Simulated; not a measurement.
# Band extrema and thermoelectric coefficients of WS2

Wanted: the gap, valleys, effective masses and constant-relaxation-time transport of WS2.

Method: DFT PBEsol, scalar-relativistic, plane waves, PAW; PAW set soft_1.

## 1. Starting point

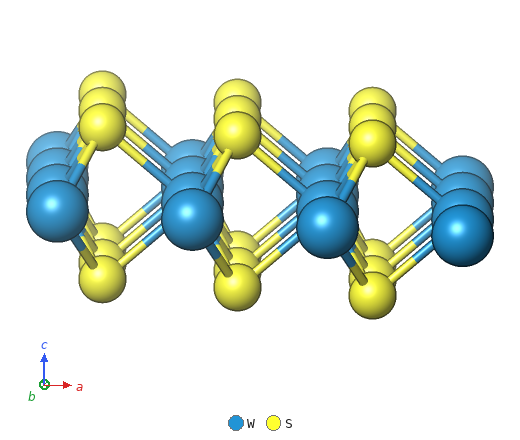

The cell as given, nearly edge on (tungsten blue, sulfur yellow). 3×3×1 cells are drawn. Bonds to atoms that aren't drawn are left out. Some periodic images of atoms are drawn too.

## 2. A first look on a coarse mesh

A coarse mesh with broad smearing shows cheaply whether there is a gap and how far the cell is from rest. The later settings follow from it.

Contents of input.yaml:

```yaml
crystal:
  lattice:
    - [3.183516, 0.0, 0.0]
    - [-1.591758, 2.757006, 0.0]
    - [0.0, 0.0, 16.950578]
  atoms:
    - { symbol: W, position: [0.0, 0.0, 0.0] }
    - { symbol: S, position: [0.333333, 0.666667, 0.907999] }
    - { symbol: S, position: [0.333333, 0.666667, 0.092001] }
kpoints:
  mp_grid: { grid: [6, 6, 1] }
hamiltonian:
  xc: pbesol
  pseudopotentials: { kind: paw, paw: { folder: soft_1 }, xc_functional: pbe }
scf:
  occupations: { method: gaussian, width: 0.1 }
output:
  forces: true
  stress: true
  eigenvalues: true
```

The run is started by

```bash
$ dft run input.yaml --threads 4 --pin off --max-ram 10240MiB --backend cpu --events-out ev --progress --plain --runs-dir out
```

Numbers of over 12 decimals in the logs are rounded to 6 here.

What it wrote:

```text
Warning: the atoms were moved onto the symmetric positions of the space group found under crystal.symmetry.tolerance 1.0e-5 (fractional; no operation is sought that the atoms, as they stand in a round, miss by more than twice it, and no atom is moved by as much as it), and the run uses the moved positions. Before a round's move an operation carried an atom to 2.12e-6 Å from where it should land, the largest such dist [...]
Engine: dft, aarch64-unknown-linux-gnu
Pseudopotentials: kind: paw
Pseudopotential: W, paw, valence charge 14, recommended cutoff 420 eV (normal), soft_1/W.paw
Pseudopotential: S, paw, valence charge 6, recommended cutoff 420 eV (normal), soft_1/S.paw
Functional definition: PBEsol
  exchange = pbesol_x
  correlation = pbesol_c
Crystal: 3 atoms, lattice volume = 148.775 Å³
Basis set: ecut = 420 eV, 2937 PW (Γ), exchange–correlation on 48×48×240 points (8 copies of the dense FFT grid, shifted against one another)
Bands: 17, of which v1, the nominal top of the filled ones, is band 13 counted from 1 (12 counted from 0)
Symmetry: 12 space group operations
Space group: P-6m2 (ITA 187), of the structure as read, at distance tolerance 5.3e-5 Å
k-points: 7 of 36 (time reversal used)
Non-local potential: W, projectors of the file, l = 0: 3, l = 1: 2, l = 2: 2, l = 3: 1
Non-local potential: S, projectors of the file, l = 0: 2, l = 1: 2, l = 2: 1
PAW form: soft (Blöchl's): semilocal exchange-correlation on the pseudo side does not see the compensation charge
PAW frozen core: W, regenerated for the run's functional, and the local potential with it (the file was generated under x = pbe(κ = 0.804, μ = 0.219515), c = pbe(β = 0.066725))
PAW frozen core: S, regenerated for the run's functional, and the local potential with it (the file was generated under x = pbe(κ = 0.804, μ = 0.219515), c = pbe(β = 0.066725))
PAW one-centre angular grid: W, 590 points (default); XC on 64 Gauss nodes
PAW one-centre angular grid: S, 110 points (default); XC on 64 Gauss nodes
Initial density: superposition of atomic densities (neutral atoms: chi_scale 0, normalization atom)
Initial wavefunctions: pseudopotential atomic-orbital guess
Functional: x = pbesol(κ = 0.804, μ = 0.123457), c = pbesol(β = 0.046)
SCF iter   1: F=—  HF=-12030.479812 eV  |F-HF|=—  |Δ(HF+E_count)|=         —  Δρ=2.74e-2  dr2=1.27e0  ethr=3.10e-3  ⟨swp⟩=10.4  Hψ=933  notcnv=0
preconditioner: auto → none  [insulator: Δε(μ)=1.623 eV  Ē_g=9.023 eV  σ=0.100 eV  W_gap=1.00  n_scr=10 (ndim 8)  ℏωp=12.9 eV  f_vac=0.600  D(μ)=0.00/eV (n_scr^D=0)  ε∞_Penn≈3.0]
SCF iter   2: F=—  HF=-12030.084511 eV  |F-HF|=—  |Δ(HF+E_count)|=   3.95e-1  Δρ=1.12e-2  dr2=1.31e-1  ethr=3.10e-3  ⟨swp⟩=3.9  Hψ=327  notcnv=0
SCF iter   3: F=—  HF=-12030.078089 eV  |F-HF|=—  |Δ(HF+E_count)|=   6.42e-3  Δρ=7.07e-3  dr2=1.54e-1  ethr=5.04e-4  ⟨swp⟩=3.0  Hψ=222  notcnv=0
SCF iter   4: F=—  HF=-12030.062685 eV  |F-HF|=—  |Δ(HF+E_count)|=   1.54e-2  Δρ=4.27e-3  dr2=6.02e-2  ethr=5.04e-4  ⟨swp⟩=3.0  Hψ=242  notcnv=0
SCF iter   5: F=—  HF=-12030.054065 eV  |F-HF|=—  |Δ(HF+E_count)|=   8.62e-3  Δρ=1.75e-3  dr2=9.78e-3  ethr=2.31e-4  ⟨swp⟩=1.1  Hψ=128  notcnv=0
SCF iter   6: F=—  HF=-12030.052474 eV  |F-HF|=—  |Δ(HF+E_count)|=   1.59e-3  Δρ=3.33e-4  dr2=2.05e-4  ethr=3.76e-5  ⟨swp⟩=2.0  Hψ=164  notcnv=0
SCF iter   7: F=—  HF=-12030.052433 eV  |F-HF|=—  |Δ(HF+E_count)|=   4.03e-5  Δρ=6.18e-5  dr2=4.73e-6  ethr=7.89e-7  ⟨swp⟩=2.6  Hψ=223  notcnv=0
SCF iter   8: F=—  HF=-12030.052389 eV  |F-HF|=—  |Δ(HF+E_count)|=   4.42e-5  Δρ=1.62e-5  dr2=1.50e-7  ethr=1.82e-8  ⟨swp⟩=2.4  Hψ=211  notcnv=0
SCF iter   9: F=-12030.052389 eV  HF=-12030.052389 eV  |F-HF|=8.15e-9  |Δ(HF+E_count)|=   3.12e-8  Δρ=2.71e-6  dr2=1.15e-8  ethr=3.85e-10  ⟨swp⟩=9.1  Hψ=660  notcnv=0
SCF 1 converged in 9 iterations: F = -12030.052389 eV  dr2 = 1.15e-8
  greatest PAW one-centre occupation: 0.999 electrons in one spin orbital (limit 2), on the W atom at site 0 (counted from 0), in its partial waves of l = 0
SCF converged after 9 iterations
Free energy (F): -12030.052389 eV
Harris-Foulkes:  -12030.052389 eV  (|F-HF|=8.15e-9)
Internal energy: -12030.052389 eV  (E = F + TS)
E sigma→0 (E₀):  -12030.052389 eV
Fermi energy:    1.093573 eV
--- Per-component energies (eV) ---
  E_band       = -468.083736
  E_kinetic    = 633.217785
  E_local      = -12363.003643  (includes V_loc(G=0)·N_el)
  E_nonlocal   = 46.749139
  E_hartree    = 5897.399287
  E_xc         = -442.049641
  E_vxc        = -396.450623  (∫ρ·V_xc dr)
  E_paw        = -9635.586261  (= ΣΔE_a)
  E_vpaw       = -183.396424  (= ΣTr[D̂ρ^β])
  E_aug_tail   = 0.000155  (compensation charges beyond the density's cutoff)
  E_ewald      = 3832.875033
  E_core_change = 0.345757  (= ΣΔE_core)
  E_smearing   = -0.000000  (= −TS)
  E_closure    = 0.000000  (closes the sum)
  Σ components = -12030.052389   (vs F -12030.052389, Δ=0.00e0)
--- Forces (eV/Å), atoms counted from 1 ---
  atom   1  W      0.00000000     0.00000000     0.00000000
  atom   2  S     -0.00000000    -0.00000000     0.11945671
  atom   3  S      0.00000000    -0.00000000    -0.11945671
  max |Σ_I F_I| component: 0.00e0 eV/Å
--- Stress (GPa, compression-positive) ---
       -1.399553       0.000000      -0.000000
        0.000000      -1.399553       0.000000
       -0.000000       0.000000      -0.401507
  P = ⅓ Tr σ = -1.0669 GPa (-10.669 kbar)
--- Band table (eV; the first three rows and the last of 7) ---
  k-point 0: bands = [... 9 lower, -1.8488, -1.4387, -1.4387, 0.2067, 3.1000, 3.1000, 3.3023, 3.3023]
  k-point 1: bands = [... 9 lower, -2.2657, -2.0392, -1.1525, -0.1325, 2.6182, 2.9649, 3.0033, 3.8187]
  k-point 2: bands = [... 9 lower, -2.8944, -1.6527, -1.4222, -0.9951, 2.7794, 2.8285, 3.8445, 4.7202]
  k-point 6: bands = [... 9 lower, -3.6710, -3.0237, -2.1069, 0.1994, 1.9819, 3.5742, 4.2885, 5.7652]
```

It took 0.77 s on 4 threads of Arm Neoverse V1, shared host; peak memory 0.36 GiB; 2.3 s of CPU time.

In the SCF lines HF is the Harris–Foulkes energy and dr2 the Hartree energy of the density residual, in eV; the loop may stop once dr2 is under the threshold and the program's other checks hold. Hψ counts applications of the Hamiltonian.

A gap read on the k-mesh alone can miss the band edges.

This step gave:

- free energy: -12030.0524 eV
- pressure: -1.067 GPa
- energy per atom: -4010.0175 eV
- volume per atom: 49.59 Å³/atom
- VBM k: 0, 0, 0
- CBM k: 0.3333, 0.3333, 0
- gap on the ground-state mesh: 1.775 eV
- direct gap on the ground-state mesh: 1.783 eV

Force by atom:

| atom | x (eV/Å) | y (eV/Å) | z (eV/Å) | size |
| --- | --- | --- | --- | --- |
| W1 | 0.000 | 0.000 | 0.000 | 0.000 |
| S2 | 0.000 | 0.000 | 0.119 | 0.119 |
| S3 | 0.000 | 0.000 | -0.119 | 0.119 |

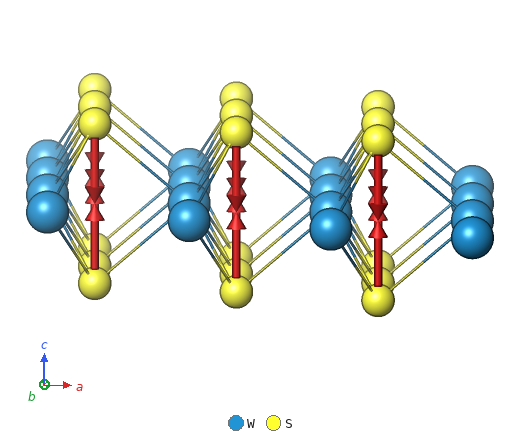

Force as arrows, the longest 0.119 eV/Å. Bonds to atoms that aren't drawn are left out. 3×3×1 cells are drawn. Some periodic images of atoms are drawn too.

The cell starts stretched (-1.1 GPa), and the mesh shows a gap of 1.78 eV.

## 3. Relaxation

Band edges move by tens of meV for each per cent of volume, so cell and ions are relaxed before anything is read from the bands.

input.yaml, the sections that differ from step 2:

```yaml
kpoints:
  mp_grid: { grid: [12, 12, 2] }
scf:
  occupations: { method: gaussian, width: 0.02 }
output:
  forces: true
  stress: true
  eigenvalues: true
  write_density: true
  write_potential: true
  elf: true
  volumetric_format: npy
relax:
  adjacent_minimum: "off"
  f_tol: 0.005
  max_steps: 80
  cell: { stress_tol: 0.05 }
# crystal, hamiltonian: as in step 2
```

What it wrote:

```text
[...]
Crystal: 3 atoms, lattice volume = 148.775 Å³
Basis set: ecut = 420 eV, 2937 PW (Γ), exchange–correlation on 48×48×240 points (8 copies of the dense FFT grid, shifted against one another)
Bands: 17, of which v1, the nominal top of the filled ones, is band 13 counted from 1 (12 counted from 0)
Symmetry: 12 space group operations
[...]
k-points: 38 of 288 (time reversal used)
[...]
SCF iter   1: F=—  HF=-12030.484651 eV  |F-HF|=—  |Δ(HF+E_count)|=         —  Δρ=2.75e-2  dr2=1.28e0  ethr=3.10e-3  ⟨swp⟩=11.2  Hψ=5264  notcnv=0
[...]
SCF iter   8: F=-12030.055285 eV  HF=-12030.055285 eV  |F-HF|=3.37e-8  |Δ(HF+E_count)|=   1.95e-9  Δρ=7.04e-6  dr2=6.73e-8  ethr=3.85e-10  ⟨swp⟩=12.3  Hψ=6447  notcnv=0
SCF 1 converged in 8 iterations: F = -12030.055285 eV  dr2 = 6.73e-8
[...]
relax step   1: F+E_penalty+E_count = -12030.05528484 eV  Δ(F+E_penalty+E_count) = +0.000e0 eV  max|allowed force component| = 1.242e-1 eV/Å  Δτ_max = 0.0000 Å  P = -1.075 GPa  Ω = 148.775 Å³  (8 SCF iters, dr2 threshold 1.00e-7 eV, accepted)
Crystal: 3 atoms, lattice volume = 142.609 Å³
Basis set: ecut = 420 eV, 2793 PW (Γ), exchange–correlation on 48×48×240 points (8 copies of the dense FFT grid, shifted against one another)
[...]
iter 1 solved again at ethr=6.39e-5 eV; its pass at ethr=3.10e-3 eV (dr2=1.66e-2 eV) is discarded
[...]
SCF iter   6: F=-12030.060671 eV  HF=-12030.060671 eV  |F-HF|=8.89e-8  |Δ(HF+E_count)|=   2.85e-7  Δρ=1.29e-5  dr2=1.78e-7  ethr=1.15e-9  ⟨swp⟩=12.9  Hψ=6611  notcnv=0
SCF 2 converged in 6 iterations: F = -12030.060671 eV  dr2 = 1.78e-7
relax step   2: F+E_penalty+E_count = -12030.06067085 eV  Δ(F+E_penalty+E_count) = -5.386e-3 eV  max|allowed force component| = 1.480e-1 eV/Å  Δτ_max = 0.0251 Å  P = +0.409 GPa  Ω = 142.609 Å³  energy of the carried Pulay correction = +7.128e-4 eV  (6 SCF iters, dr2 threshold 3.00e-7 eV, accepted)
Crystal: 3 atoms, lattice volume = 145.406 Å³
Basis set: ecut = 420 eV, 2841 PW (Γ), exchange–correlation on 48×48×240 points (8 copies of the dense FFT grid, shifted against one another)
[...]
SCF iter   6: F=-12030.070335 eV  HF=-12030.070335 eV  |F-HF|=4.21e-8  |Δ(HF+E_count)|=   5.07e-8  Δρ=5.34e-6  dr2=6.01e-8  ethr=1.15e-9  ⟨swp⟩=14.1  Hψ=6176  notcnv=0
SCF 3 converged in 6 iterations: F = -12030.070335 eV  dr2 = 6.01e-8
relax step   3: F+E_penalty+E_count = -12030.07033500 eV  Δ(F+E_penalty+E_count) = -9.664e-3 eV  max|allowed force component| = 1.503e-2 eV/Å  Δτ_max = 0.0177 Å  P = -0.054 GPa  Ω = 145.406 Å³  energy of the carried Pulay correction = +3.857e-4 eV  (6 SCF iters, dr2 threshold 3.00e-7 eV, accepted)
[...]
relax step   4: F+E_penalty+E_count = -12030.07036712 eV  Δ(F+E_penalty+E_count) = -3.212e-5 eV  max|allowed force component| = 2.119e-3 eV/Å  Δτ_max = 0.0003 Å  P = -0.006 GPa  Ω = 145.319 Å³  energy of the carried Pulay correction = +3.958e-4 eV  (4 SCF iters, dr2 threshold 1.41e-8 eV, accepted)
[...]
SCF iter   1: F=—  HF=-12030.070026 eV  |F-HF|=—  |Δ(HF+E_count)|=         —  Δρ=2.43e-5  dr2=1.12e-7  ethr=2.18e-6  ⟨swp⟩=4.1  Hψ=7398  notcnv=0
eigensolver tolerance schedule: the retry pair's looser diagonalisation over-reported the residual by 5050.54 of it (diagonalisation noise at an unbounded share of the residual, at the tolerance the schedule requests for it); recorded, not acted on — ethr = c·dr2/N_el stays at c = 1.0e-1
[...]
SCF iter   2: F=—  HF=-12030.069983 eV  |F-HF|=—  |Δ(HF+E_count)|=   4.31e-5  Δρ=1.19e-5  dr2=2.86e-8  ethr=4.31e-10  ⟨swp⟩=3.7  Hψ=1660  notcnv=0
[...]
SCF iter   6: F=-12030.069983 eV  HF=-12030.069983 eV  |F-HF|=1.09e-11  |Δ(HF+E_count)|=  3.09e-11  Δρ=1.26e-7  dr2=6.00e-12  ethr=1.00e-12  ⟨swp⟩=8.8  Hψ=3997  notcnv=0
SCF 5 converged in 6 iterations: F = -12030.069983 eV  dr2 = 6.00e-12
relax step   5: F+E_penalty+E_count = -12030.06998258 eV  Δ(F+E_penalty+E_count) = +3.845e-4 eV  max|allowed force component| = 1.949e-3 eV/Å  Δτ_max = 0.0000 Å  P = -0.007 GPa  Ω = 145.319 Å³  stress off target by 7.14e-3 GPa  SCF on the basis re-selected at this cell (its energy is not comparable with the rows above)  (6 SCF iters)
basis re-selected at this cell: Δ(F+E_penalty+E_count) = +3.845e-4 eV, ΔP = -0.001 GPa vs the last step (what re-selecting the basis moved, of the pressure what is left beyond the Pulay correction that the steps carried, after the strain that the cell walked since its last selection, with what the two solves' SCF thresholds leave and, on support functions, any second-order correction that the steps lacked; it is no m [...]
WARN: The input density's exchange-correlation potential varies sharply where the density is thin. Do not read a vacuum level from v_tot or v_xc, or from such a field of the output density. On a cell that repeats whose density bears no net charge and no dipole along the vacuum's axis use v_es (v_loc + v_h of the components); under efield.dipole_correction with no amplitude use v_es + v_field, which holds any external [...]
SCF converged after 6 iterations
Free energy (F): -12030.069983 eV
[...]
Internal energy: -12030.069983 eV  (E = F + TS)
E sigma→0 (E₀):  -12030.069983 eV
Fermi energy:    1.333664 eV
[...]
--- Forces (eV/Å), atoms counted from 1 ---
  atom   1  W      0.00000000     0.00000000    -0.00000000
  atom   2  S     -0.00000000    -0.00000000     0.00194942
  atom   3  S     -0.00000000    -0.00000000    -0.00194942
  max |Σ_I F_I| component: 1.99e-16 eV/Å
--- Stress (GPa, compression-positive) ---
       -0.007141       0.000000      -0.000000
       -0.000000      -0.007141      -0.000000
       -0.000000      -0.000000      -0.006758
  P = ⅓ Tr σ = -0.0070 GPa (-0.070 kbar)
--- Band table (eV; the first three rows and the last of 38) ---
  k-point 0: bands = [... 9 lower, -1.8166, -1.2047, -1.2047, 0.2401, 3.3553, 3.3553, 3.5325, 3.5325]
  k-point 1: bands = [... 9 lower, -1.8166, -1.2046, -1.2046, 0.2402, 3.3553, 3.3553, 3.5325, 3.5325]
  k-point 2: bands = [... 9 lower, -2.2102, -1.3940, -1.0201, 0.1911, 3.2196, 3.2444, 3.4218, 3.5792]
  k-point 37: bands = [... 9 lower, -3.5334, -2.9429, -2.0348, 0.3653, 2.3020, 3.6704, 4.5319, 6.1335]
--- Relaxed structure (4 steps of the walk, 4 accepted, 1 SCFs on fresh bases) ---
  F+E_penalty+E_count = -12030.06998258 eV   max|allowed force component| = 1.949e-3 eV/Å   (the final SCF, on the basis selected at the relaxed cell)
  cell:  # Å, volume = 145.3189 Å³
    - [3.145978, 0.0, 6.816248349888532e-19]
    - [-1.572989, 2.724497, -3.408124174944271e-19]
    - [3.629299920311585e-18, 0, 16.954308]
  atoms:
    - { symbol: W, position: [3.700745180069162e-17, 3.289547741868641e-17, 0] }
    - { symbol: S, position: [0.333333, 0.666667, 0.907580] }
    - { symbol: S, position: [0.333333, 0.666667, 0.092420] }
```

It took 13 s on 4 threads; peak memory 0.46 GiB.

Relaxation path:

```csv
step,energy less that of the first step (eV),largest force component (eV/Å),pressure (GPa),volume (Å³)
1,0.0000,0.1242,-1.07,148.77
2,-0.0054,0.1480,0.41,142.61
3,-0.0150,0.0150,-0.05,145.41
4,-0.0151,0.0021,-0.01,145.32
5*,-0.0147,0.0019,-0.01,145.32
```

Relaxation steps marked * repeat the geometry before them on a plane-wave basis chosen anew for their cell, so energy and pressure can jump there.

Forces are held to the 12 operations that the run works with; a distortion that breaks them can't arise in this run.

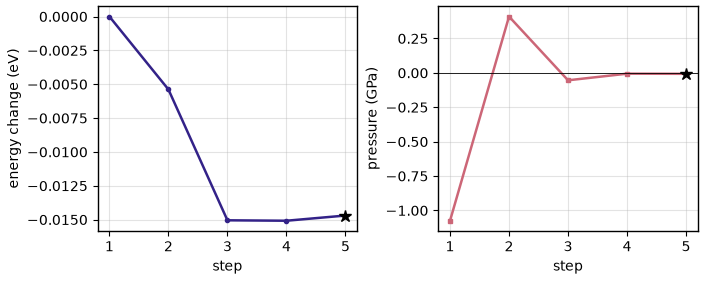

Energy and pressure along the relaxation. Stars mark steps on a basis chosen anew.

```csv
"conventional cell, symmetrised",before,after,change
a (Å),3.184,3.146,-1.2 %
b (Å),3.184,3.146,-1.2 %
```

Final coordinates:

```xyz
3
Lattice="3.1460 0.0000 0.0000 -1.5730 2.7245 0.0000 0.0000 0.0000 16.9543" Properties=species:S:1:pos:R:3
W     0.0000    0.0000    0.0000
S     0.0000    1.8163   15.3874
S     0.0000    1.8163    1.5669
```

This step gave:

```yaml
free_energy: -12030.0700 eV
pressure: -0.007013 GPa
energy_per_atom: -4010.0233 eV
volume_per_atom: 48.44 Å³/atom
vbm_k: 0.3333, 0.3333, -0.5
gap_on_the_ground_state_mesh: 1.937 eV
direct_gap_on_the_ground_state_mesh: 1.937 eV
```

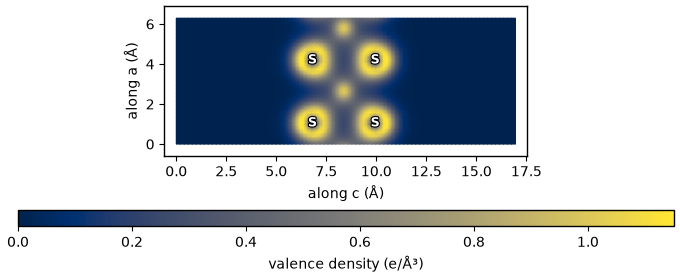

Valence density in the ca plane at fractional y = 0.667, with atoms of S within 0.2 Å of it. It is the smooth field of the valence electrons, not physical close to the nuclei.

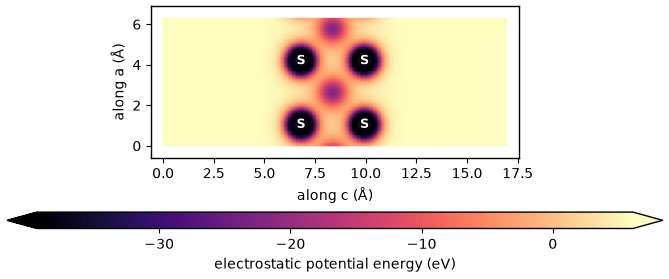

Electrostatic potential energy in the ca plane at fractional y = 0.667, with atoms of S within 0.2 Å of it. With pseudopotentials it is smooth inside the atoms' cores, unlike the true potential.

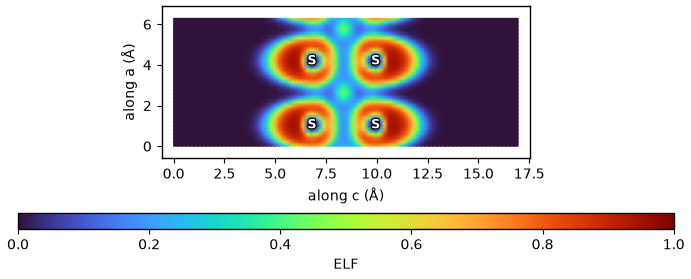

ELF in the ca plane at fractional y = 0.667, with atoms of S within 0.2 Å of it. It is the smooth field of the valence electrons, not physical close to the nuclei.

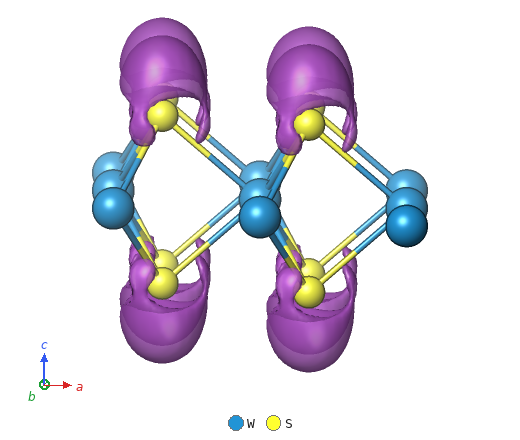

Surface of ELF = 0.85. 2×2×1 cells are drawn. Bonds to atoms that aren't drawn are left out.

## 4. Tighter thresholds

The runs that follow take small differences, which need a base closer to rest than an ordinary relaxation gives.

input.yaml, the sections that differ from step 3:

```yaml
crystal:
  lattice:
    - [3.1459784793, 0.0, 0.0]
    - [-1.5729892396, 2.7244972828, 0.0]
    - [0.0, 0.0, 16.9543077619]
  atoms:
    - { symbol: W, position: [0.0, 0.0, 0.0] }
    - { symbol: S, position: [0.3333333333, 0.6666666667, 0.9075801297] }
    - { symbol: S, position: [0.3333333333, 0.6666666667, 0.0924198703] }
scf:
  occupations: { method: fixed }
output:
  forces: true
  stress: true
  eigenvalues: true
relax:
  adjacent_minimum: "off"
  f_tol: 0.001
  max_steps: 60
  cell: { stress_tol: 0.01 }
# kpoints, hamiltonian: as in step 3
```

What it wrote:

```text
[...]
Crystal: 3 atoms, lattice volume = 145.319 Å³
Basis set: ecut = 420 eV, 2841 PW (Γ), exchange–correlation on 48×48×240 points (8 copies of the dense FFT grid, shifted against one another)
Bands: 17, of which v1, the nominal top of the filled ones, is band 13 counted from 1 (12 counted from 0)
Symmetry: 12 space group operations
[...]
--- Relaxed structure (2 steps of the walk, 2 accepted, 1 SCFs on fresh bases) ---
[...]
cell:  # Å, volume = 145.3012 Å³
    - [3.145775, -2.8865507326065493e-11, 0.0]
    - [-1.572887, 2.724321, 0.0]
    - [0.0, 0.0, 16.954437]
  atoms:
    - { symbol: W, position: [0.0, -2.8783559898885975e-17, 0] }
    - { symbol: S, position: [0.333333, 0.666667, 0.907583] }
    - { symbol: S, position: [0.333333, 0.666667, 0.092417] }
[key lines of the parts left out:]
SCF converged after 7 iterations
Free energy (F): -12030.069981 eV
Fermi energy:    0.366105 eV
P = ⅓ Tr σ = 0.0023 GPa (0.023 kbar)
```

Elapsed: 7.6 s, on 4 threads; peak memory 0.45 GiB; 29 s of CPU time.

Little changed from the start: no atom moved by 0.005 Å and no cell edge by 0.1 %.

Numbers from this step:

- pressure: 0.002318 GPa
- volume per atom: 48.43 Å³/atom

(Part 1 of 3 ends here.)

[Launcher and loader lines and one remark on files are left out of these logs.]

[Logs are printed without paths, hosts, clocks, repeated set-up lines and the standing remarks that a program may print on its own settings, such as how far it seeks lower states.]

[Hosts, paths, dates, database ids (printed as entryN), source tags and the programs' standing remarks are cut or masked in the printed files.]
